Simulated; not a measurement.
# Relaxation around K on the P site in KPF₆

K on the P site in KPF₆, a crystal with space group R3̄: charge state −1, in a supercell of 64 atoms whose total spin moment was set to 1 μB. The atoms were relaxed with PBEsol.

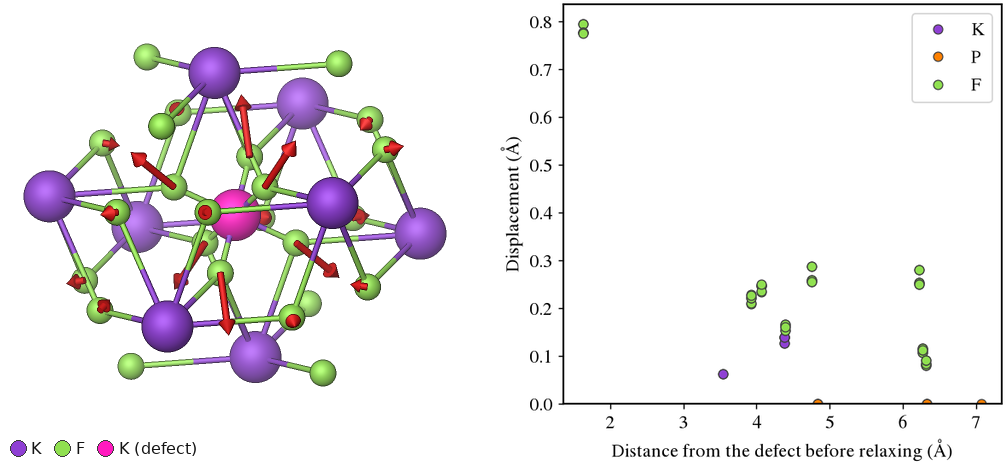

Left: the surroundings of the defect before relaxing, with arrows 2 times as long as the displacements. Right: how far each other atom moves.

The nearest neighbours of the K atom are six F. Their distance from it grows from 1.63 to 2.37 Å on average. The largest displacement of another atom is 0.80 Å; beyond 4.8 Å, half the shortest distance between a defect and its periodic image, no atom moves by more than 0.29 Å.

The run (relaxation of atoms, PBEsol, spin-polarised, K9P7F48, 64 atoms, charge -1, k-mesh 1×1×1, cutoff 420 eV) took 8.7 min on 4 threads of Arm Neoverse V1, shared host.
